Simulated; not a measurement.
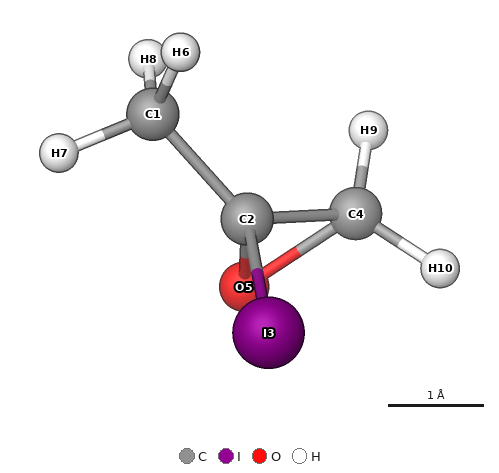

*The starting structure (ball-and-stick view, seen at a tilt; atoms are numbered from 1 in the order of the input).*

Bond lengths as drawn: C–C 1.46 to 1.49 Å, C–H 1.09 Å, C–I 2.15 Å and C–O 1.39 to 1.43 Å.

Molecular dynamics, with input and output: C3H5IO

- system: C3H5IO
- method: RKS r2SCAN-d3bjatm/def2-SVP

The geometry comes from this level: PBE0-D4/def2-TZVP. Figures and captions count atoms from 1; the log counts them from 0 in places.

## Output
```
Functional definition: r2SCAN
  name "r2SCAN"
  cite "Furness, Kaplan, Ning, Perdew & Sun, J. Phys. Chem. Lett. 11, 8208 (2020) doi:10.1021/acs.jpclett.0c02405"
  cite "Furness, Kaplan, Ning, Perdew & Sun, J. Phys. Chem. Lett. 11, 9248 (2020) doi:10.1021/acs.jpclett.0c03077"
  parent r2scan
  parameter k0 = 0.174
  parameter k1 = 0.065
  parameter a1 = 4.9479
  exchange = r2scan_x(k0 = k0, k1 = k1, a1 = a1)
  correlation = r2scan_c
1223 factors; their error is unknown
mean field evaluation 1: about -13328.8115 eV, gradient 5.2e1 eV
mean field evaluation 2: about -13317.8578 eV, gradient 8.1e1 eV
mean field evaluation 4: about -13335.4537 eV, gradient 5.1e0 eV
mean field evaluation 8: about -13335.5061 eV, gradient 2.2e-1 eV
mean field evaluation 16: about -13335.4579 eV, gradient 1.1e-4 eV
mean field -13335.45785086 eV, -490.0690369212 hartree, gradient 3.3e-5 eV, S^2 0.000000; 0 other end points of the search recorded, 0 dependent functions left out
the calculation of the forces begins
reference -13335.45785957 eV, -490.0690372414 hartree; 28, 28 occupied and 79, 79 virtual orbitals, 1223 factors
md step     0: t =     0.00 fs  T =   270.0 K  F+E_penalty+E_count = -13335.52217638 eV  E_kin = 0.349002 eV  (28 SCF iters)
these checks for a lower state are left out or cut short: starts, cluster_reference, orbital_swaps, neighbouring_geometries, increment
1223 factors; their error is unknown
mean field -13335.43455169 eV, -490.0681806923 hartree, gradient 1.8e-5 eV, S^2 0.000000; 0 other end points of the search recorded, 0 dependent functions left out
[... from here on the field's lines of each further geometry are left out, up to the last ...]
md step     1: t =     0.50 fs  T =   258.6 K  F+E_penalty+E_count = -13335.49894175 eV  E_kin = 0.334243 eV  (31 SCF iters)
md step     2: t =     1.00 fs  T =   229.3 K  F+E_penalty+E_count = -13335.46188797 eV  E_kin = 0.296367 eV  (31 SCF iters)
md step     3: t =     1.50 fs  T =   195.0 K  F+E_penalty+E_count = -13335.42374367 eV  E_kin = 0.252087 eV  (31 SCF iters)
md step     4: t =     2.00 fs  T =   183.8 K  F+E_penalty+E_count = -13335.39579452 eV  E_kin = 0.237526 eV  (31 SCF iters)
md step     5: t =     2.50 fs  T =   175.7 K  F+E_penalty+E_count = -13335.38475110 eV  E_kin = 0.227142 eV  (31 SCF iters)
md step     6: t =     3.00 fs  T =   186.8 K  F+E_penalty+E_count = -13335.38766854 eV  E_kin = 0.241487 eV  (31 SCF iters)
md step     7: t =     3.50 fs  T =   178.0 K  F+E_penalty+E_count = -13335.39447048 eV  E_kin = 0.230047 eV  (32 SCF iters)
md step     8: t =     4.00 fs  T =   171.8 K  F+E_penalty+E_count = -13335.39697277 eV  E_kin = 0.222040 eV  (32 SCF iters)
md step     9: t =     4.50 fs  T =   163.0 K  F+E_penalty+E_count = -13335.38944663 eV  E_kin = 0.210733 eV  (32 SCF iters)
md step    10: t =     5.00 fs  T =   149.4 K  F+E_penalty+E_count = -13335.37040909 eV  E_kin = 0.193076 eV  (32 SCF iters)
md step    11: t =     5.50 fs  T =   131.4 K  F+E_penalty+E_count = -13335.34314194 eV  E_kin = 0.169863 eV  (32 SCF iters)
md step    12: t =     6.00 fs  T =   105.4 K  F+E_penalty+E_count = -13335.31250028 eV  E_kin = 0.136192 eV  (32 SCF iters)
md step    13: t =     6.50 fs  T =    92.2 K  F+E_penalty+E_count = -13335.28685522 eV  E_kin = 0.119193 eV  (32 SCF iters)
md step    14: t =     7.00 fs  T =    82.3 K  F+E_penalty+E_count = -13335.27329399 eV  E_kin = 0.106404 eV  (32 SCF iters)
md step    15: t =     7.50 fs  T =    95.0 K  F+E_penalty+E_count = -13335.27543210 eV  E_kin = 0.122810 eV  (32 SCF iters)
md step    16: t =     8.00 fs  T =   104.1 K  F+E_penalty+E_count = -13335.29221302 eV  E_kin = 0.134501 eV  (33 SCF iters)
md step    17: t =     8.50 fs  T =   132.1 K  F+E_penalty+E_count = -13335.31977322 eV  E_kin = 0.170740 eV  (31 SCF iters)
md step    18: t =     9.00 fs  T =   178.9 K  F+E_penalty+E_count = -13335.35562477 eV  E_kin = 0.231303 eV  (32 SCF iters)
md step    19: t =     9.50 fs  T =   222.1 K  F+E_penalty+E_count = -13335.39503408 eV  E_kin = 0.287118 eV  (32 SCF iters)
the calculation of the forces begins
reference -13335.36307503 eV, -490.0655539735 hartree; 28, 28 occupied and 79, 79 virtual orbitals, 1223 factors
1223 factors; their error is unknown
mean field evaluation 192: about -13335.3631 eV, gradient 6.3e-2 eV
mean field -13335.36306635 eV, -490.0655536545 hartree, gradient 2.6e-5 eV, S^2 0.000000; 1 other end points of the search recorded, 0 dependent functions left out
the calculation of the forces begins
reference -13335.36307503 eV, -490.0655539735 hartree; 28, 28 occupied and 79, 79 virtual orbitals, 1223 factors
md step    20: t =    10.00 fs  T =   243.4 K  F+E_penalty+E_count = -13335.42733909 eV  E_kin = 0.314588 eV  (30 SCF iters)
```

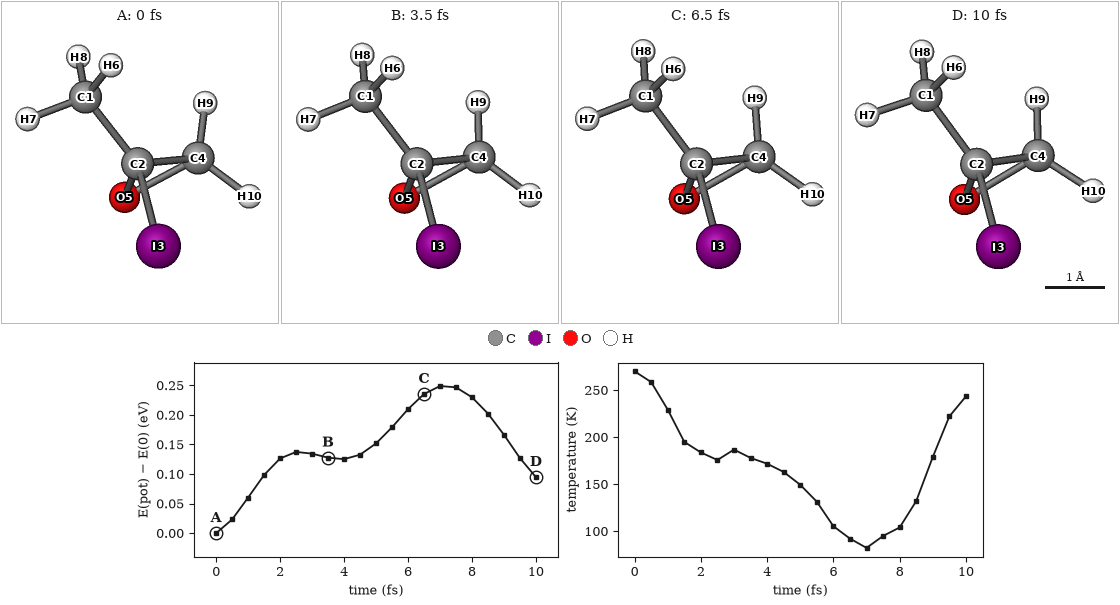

*Frames of the molecular dynamics (ball-and-stick, seen at a tilt) above the curves, on which the letters mark them.*

The trajectory kept here has 21 frames over 10 fs. The temperature starts at 270 K, ranges from 82 to 270 K and averages 140 K over the second half. The potential energy ends 0.095 eV above its first value. After an unweighted best fit of the last frame on the first, the root-mean-square displacement is 0.08 Å, and H9 has moved furthest (0.14 Å).

```
Total energy: -13335.42734777 eV, -490.0679159534 hartree
Atom 0 at    -0.756647    -0.986662     0.254957 Å, force     0.377637    -0.450320     0.729712 eV/Å
Atom 1 at     0.408342    -0.093936    -0.061595 Å, force    -0.818461     0.426459     0.325417 eV/Å
Atom 2 at     2.286900    -0.752861     0.773475 Å, force     0.356209    -0.193306     0.303532 eV/Å
Atom 3 at     0.206027     1.360720    -0.244359 Å, force    -0.008534    -0.671235    -0.064460 eV/Å
Atom 4 at     0.520464     0.414036    -1.314984 Å, force    -0.026142     0.792697    -0.523625 eV/Å
Atom 5 at    -0.790089    -1.101942     1.357195 Å, force    -0.203324    -0.016370    -0.259164 eV/Å
Atom 6 at    -0.607713    -1.991000    -0.165396 Å, force    -0.092374    -0.022951    -0.131925 eV/Å
Atom 7 at    -1.707864    -0.555334    -0.095314 Å, force     0.134969     0.023551    -0.115730 eV/Å
Atom 8 at    -0.859437     1.690997    -0.292890 Å, force     0.775236     0.211372     0.151498 eV/Å
Atom 9 at     1.024864     2.035291     0.085196 Å, force    -0.495216    -0.099896    -0.415255 eV/Å
Dipole moment:    -0.440341     0.171421     0.195875 e Å
```

## Trajectory as extended XYZ (Å, eV, eV/Å), 10 of the 21 frames kept, from step=0 to step=20
```
10
Properties=species:S:1:pos:R:3:forces:R:3 step=0 time_fs=0.0 energy=-13335.52218 temperature=270.0
C    -0.7123   -1.0250    0.2304    0.0604   0.0684  -0.0229
C     0.4138   -0.0857   -0.0582   -0.2357  -0.0097  -0.1300
I     2.2820   -0.7545    0.7762    0.5113  -0.1937   0.2322
C     0.2559    1.3487   -0.2530   -0.0187   0.0240  -0.0517
O     0.4978    0.4446   -1.3361   -0.0125  -0.1091  -0.2007
H    -0.8394   -1.1549    1.3055   -0.0481  -0.0534   0.3065
H    -0.5182   -2.0010   -0.2166    0.0431  -0.2782  -0.1312
H    -1.6335   -0.6197   -0.1964   -0.2388   0.1080  -0.1245
H    -0.7415    1.7815   -0.2341   -0.3621   0.1798   0.0132
H     1.0787    2.0148   -0.0147    0.3013   0.2639   0.1089
10
Properties=species:S:1:pos:R:3:forces:R:3 step=2 time_fs=1.0 energy=-13335.46189 temperature=229.3
C    -0.7186   -1.0208    0.2309    0.8374  -0.0371   0.3705
C     0.4136   -0.0888   -0.0571   -0.2803   0.3300  -0.2496
I     2.2826   -0.7544    0.7753    0.5038  -0.1987   0.2457
C     0.2504    1.3563   -0.2514    0.8850  -1.2104  -0.1949
O     0.4999    0.4391   -1.3337    0.0207  -0.0121  -0.1106
H    -0.8210   -1.1506    1.3050   -0.1183  -0.0745   0.4448
H    -0.5189   -1.9934   -0.2061   -0.0026  -0.4634  -0.2768
H    -1.6230   -0.6090   -0.1699   -0.9009   0.3414  -0.4496
H    -0.7328    1.7428   -0.2505   -1.3810   0.7838   0.0769
H     1.0763    2.0011   -0.0036    0.4364   0.5410   0.1436
10
Properties=species:S:1:pos:R:3:forces:R:3 step=4 time_fs=2.0 energy=-13335.39580 temperature=183.8
C    -0.7240   -1.0166    0.2315    1.2495  -0.1985   0.7185
C     0.4133   -0.0929   -0.0556   -0.2939   0.7139  -0.3743
I     2.2831   -0.7542    0.7745    0.4986  -0.2085   0.2605
C     0.2457    1.3634   -0.2499    1.3432  -2.0926  -0.2931
O     0.5029    0.4343   -1.3312    0.0399   0.0738  -0.0151
H    -0.8056   -1.1455    1.3104   -0.1586  -0.0814   0.3560
H    -0.5161   -1.9895   -0.1994   -0.1024  -0.4800  -0.3263
H    -1.6226   -0.5946   -0.1481   -1.1894   0.4165  -0.6004
H    -0.7376    1.7102   -0.2634   -1.8779   1.1201   0.1107
H     1.0747    1.9920    0.0067    0.4910   0.7367   0.1633
10
Properties=species:S:1:pos:R:3:forces:R:3 step=7 time_fs=3.5 energy=-13335.39447 temperature=178.0
C    -0.7311   -1.0108    0.2335    0.9555  -0.3172   0.9395
C     0.4121   -0.0997   -0.0535   -0.2744   1.2199  -0.5275
I     2.2836   -0.7541    0.7737    0.4882  -0.2270   0.2787
C     0.2408    1.3710   -0.2489    0.7241  -2.3666  -0.3152
O     0.5072    0.4282   -1.3280    0.0723   0.2032   0.1020
H    -0.7842   -1.1402    1.3263   -0.2240  -0.0573  -0.0414
H    -0.5148   -1.9915   -0.1955   -0.2851  -0.2422  -0.2616
H    -1.6442   -0.5665   -0.1288   -0.6741   0.1059  -0.4021
H    -0.7784    1.6739   -0.2773   -0.9537   1.0182   0.1766
H     1.0781    1.9934    0.0266    0.1712   0.6631   0.0509
10
Properties=species:S:1:pos:R:3:forces:R:3 step=9 time_fs=4.5 energy=-13335.38945 temperature=163.0
C    -0.7344   -1.0068    0.2363    0.4473  -0.4076   0.7866
C     0.4111   -0.1032   -0.0528   -0.2595   1.4149  -0.5731
I     2.2841   -0.7540    0.7733    0.4777  -0.2357   0.2880
C     0.2380    1.3729   -0.2486   -0.0600  -2.1488  -0.3042
O     0.5094    0.4240   -1.3267    0.0891   0.3034   0.1530
H    -0.7743   -1.1378    1.3342   -0.2666  -0.0299  -0.1787
H    -0.5182   -1.9996   -0.1907   -0.3902   0.0654  -0.1664
H    -1.6670   -0.5489   -0.1227   -0.0324  -0.2251  -0.1582
H    -0.8166    1.6599   -0.2855    0.1534   0.7938   0.2349
H     1.0809    2.0003    0.0405   -0.1589   0.4696  -0.0819
10
Properties=species:S:1:pos:R:3:forces:R:3 step=11 time_fs=5.5 energy=-13335.34314 temperature=131.4
C    -0.7377   -1.0029    0.2394   -0.0433  -0.4122   0.6119
C     0.4098   -0.1052   -0.0535   -0.2747   1.4895  -0.5368
I     2.2845   -0.7538    0.7731    0.4620  -0.2410   0.2955
C     0.2349    1.3729   -0.2481   -0.6195  -1.8216  -0.2642
O     0.5118    0.4203   -1.3249    0.0968   0.4055   0.1306
H    -0.7675   -1.1323    1.3406   -0.2999  -0.0180  -0.2580
H    -0.5244   -2.0054   -0.1858   -0.4560   0.2826  -0.0936
H    -1.6911   -0.5337   -0.1186    0.5669  -0.5171   0.0584
H    -0.8521    1.6532   -0.2933    1.0724   0.5997   0.2880
H     1.0838    2.0082    0.0546   -0.5048   0.2326  -0.2318
10
Properties=species:S:1:pos:R:3:forces:R:3 step=13 time_fs=6.5 energy=-13335.28686 temperature=92.2
C    -0.7415   -0.9992    0.2428   -0.3953  -0.3627   0.4498
C     0.4088   -0.1055   -0.0541   -0.3507   1.4660  -0.4688
I     2.2851   -0.7534    0.7731    0.4402  -0.2408   0.2997
C     0.2310    1.3722   -0.2476   -0.8517  -1.4945  -0.2010
O     0.5137    0.4181   -1.3232    0.1002   0.4961   0.0836
H    -0.7636   -1.1269    1.3451   -0.3273  -0.0123  -0.2755
H    -0.5341   -2.0073   -0.1815   -0.4681   0.3828  -0.0567
H    -1.7136   -0.5252   -0.1164    1.0189  -0.6998   0.2211
H    -0.8772    1.6527   -0.2997    1.6223   0.4581   0.3232
H     1.0838    2.0169    0.0687   -0.7885   0.0072  -0.3753
10
Properties=species:S:1:pos:R:3:forces:R:3 step=16 time_fs=8.0 energy=-13335.29221 temperature=104.1
C    -0.7480   -0.9942    0.2474   -0.4193  -0.3616   0.4034
C     0.4097   -0.1026   -0.0567   -0.5937   1.1475  -0.1845
I     2.2860   -0.7528    0.7731    0.4170  -0.2318   0.3070
C     0.2218    1.3686   -0.2462   -0.6856  -1.0261  -0.0980
O     0.5162    0.4154   -1.3193    0.0770   0.6423  -0.1379
H    -0.7687   -1.1194    1.3512   -0.3113  -0.0038  -0.3172
H    -0.5591   -2.0053   -0.1778   -0.3855   0.3849  -0.0311
H    -1.7266   -0.5265   -0.1116    1.1175  -0.6487   0.2566
H    -0.8879    1.6642   -0.3015    1.7314   0.2934   0.3039
H     1.0716    2.0269    0.0831   -0.9475  -0.1962  -0.5022
10
Properties=species:S:1:pos:R:3:forces:R:3 step=18 time_fs=9.0 energy=-13335.35563 temperature=178.9
C    -0.7519   -0.9904    0.2506   -0.1699  -0.3771   0.5509
C     0.4096   -0.0989   -0.0594   -0.7215   0.8151   0.0755
I     2.2865   -0.7529    0.7732    0.3932  -0.2161   0.3072
C     0.2143    1.3650   -0.2452   -0.4328  -0.7698  -0.0607
O     0.5183    0.4145   -1.3168    0.0349   0.7273  -0.3414
H    -0.7782   -1.1116    1.3553   -0.2637   0.0016  -0.3409
H    -0.5820   -1.9998   -0.1715   -0.2568   0.2255  -0.0742
H    -1.7209   -0.5366   -0.1054    0.7954  -0.4058   0.1355
H    -0.8805    1.6773   -0.2986    1.4531   0.2099   0.2469
H     1.0534    2.0316    0.0864   -0.8318  -0.2107  -0.4988
10
Properties=species:S:1:pos:R:3:forces:R:3 step=20 time_fs=10.0 energy=-13335.42734 temperature=243.4
C    -0.7566   -0.9867    0.2550    0.3776  -0.4503   0.7297
C     0.4083   -0.0939   -0.0616   -0.8185   0.4265   0.3254
I     2.2869   -0.7529    0.7735    0.3562  -0.1933   0.3035
C     0.2060    1.3607   -0.2444   -0.0085  -0.6712  -0.0645
O     0.5205    0.4140   -1.3150   -0.0261   0.7927  -0.5236
H    -0.7901   -1.1019    1.3572   -0.2033  -0.0164  -0.2592
H    -0.6077   -1.9910   -0.1654   -0.0924  -0.0230  -0.1319
H    -1.7079   -0.5553   -0.0953    0.1350   0.0236  -0.1157
H    -0.8594    1.6910   -0.2929    0.7752   0.2114   0.1515
H     1.0249    2.0353    0.0852   -0.4952  -0.0999  -0.4153
```

This output came from the following input.

## Input file
```yaml
crystal:
  periodic: [false, false, false]
  atoms:
    - {symbol: C, position_ang: [-0.712335, -1.024998, 0.230378]}
    - {symbol: C, position_ang: [0.413830, -0.085683, -0.058230]}
    - {symbol: I, position_ang: [2.282026, -0.754457, 0.776243]}
    - {symbol: C, position_ang: [0.255867, 1.348658, -0.253045]}
    - {symbol: O, position_ang: [0.497790, 0.444628, -1.336086]}
    - {symbol: H, position_ang: [-0.839434, -1.154866, 1.305470]}
    - {symbol: H, position_ang: [-0.518212, -2.001048, -0.216624]}
    - {symbol: H, position_ang: [-1.633537, -0.619693, -0.196423]}
    - {symbol: H, position_ang: [-0.741488, 1.781454, -0.234099]}
    - {symbol: H, position_ang: [1.078692, 2.014804, -0.014685]}
basis:
  gaussian: {orbitals: def2-SVP}
hamiltonian: {xc: {name: r2SCAN}, dispersion: d3bjatm}
md: {timestep: 0.5 fs, n_steps: 20, ensemble: nvt_langevin, temperature: 300, initial_velocities: maxwell_boltzmann, friction: 0.01, seed: 687}
```

Launch command:
```bash
dft run in.yaml --threads 4 --pin off --events-out ev --progress --plain --max-ram 10444MiB
```

## Results in brief

- outcome: finished
- mean temperature over the second half: 140 K
- trajectory: 20 steps, 10 fs
- ensemble: nvt_langevin
- temperature in the input: 300 K
- time step: 0.5 fs
- potential energy (last step): −13335.4273 eV
- mean-field energy (last step): −13335.3631 eV
- dispersion energy (last step): −0.0643 eV
- SCF solution under orbital rotations (last step): stable
- largest force (length of the vector) (last step): 0.979 eV/Å
- dipole moment (last step): 2.46 D
- hardware: 4 threads of Arm Neoverse V1, 23 GiB of memory available, shared host
- wall time: 46 s (CPU time 2.9 min)
- peak memory: 0.18 GiB

## Remarks

So short a trajectory is not equilibrated. The logged temperature at the start can lie below the typed one, since it is counted over all degrees of freedom. The temperature stays far from the 300 K of the thermostat over the second half: the run isn't equilibrated.
